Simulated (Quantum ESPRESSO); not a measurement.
# Neighbours in YRu₂Si₂, shell by shell

YRu₂Si₂ in the tetragonal space group I4/mmm, a = 4.145 Å and c = 9.490 Å. The picture shows the structure after relaxing cell and atoms with PBE with D3(BJ) dispersion in Quantum ESPRESSO.

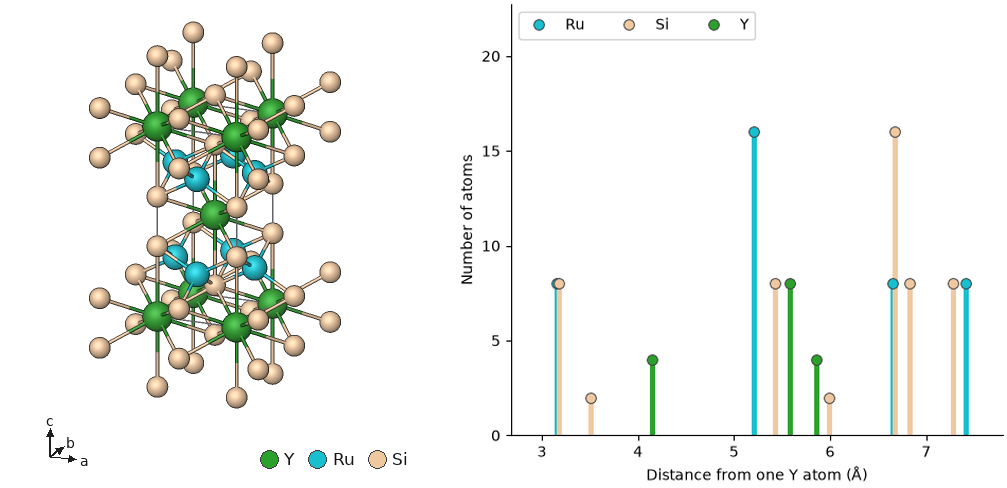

Counting outward from one Y, the atoms come in shells: 8 Ru at 3.15 Å, 8 Si at 3.18 Å, 2 Si at 3.51 Å and 4 Y at 4.14 Å. A pair distribution function has its peaks at these distances, each broadened by the atoms' motion. The nearest other Y atoms lie 4.14 Å away, 1.32 times as far as the first shell.

| distance (Å) | element | atoms |
| --- | --- | --- |
| 3.150 | Ru | 8 |
| 3.182 | Si | 8 |
| 3.507 | Si | 2 |
| 4.145 | Y | 4 |
| 5.206 | Ru | 16 |
| 5.429 | Si | 8 |
| 5.577 | Y | 8 |
| 5.862 | Y | 4 |
| 5.983 | Si | 2 |
| 6.654 | Ru | 8 |
| 6.669 | Si | 16 |
| 6.831 | Si | 8 |
| 7.279 | Si | 8 |
| 7.413 | Ru | 8 |

Measured cost: 3 min on 8 MPI ranks of Arm Neoverse V2, shared host (Quantum ESPRESSO's pw.x, cell relaxation, PBE+D3(BJ), YSi2Ru2, 5 atoms, k-mesh 8×8×8, cutoff 612.3 eV).

[This study's Quantum ESPRESSO runs used version 7.5.]
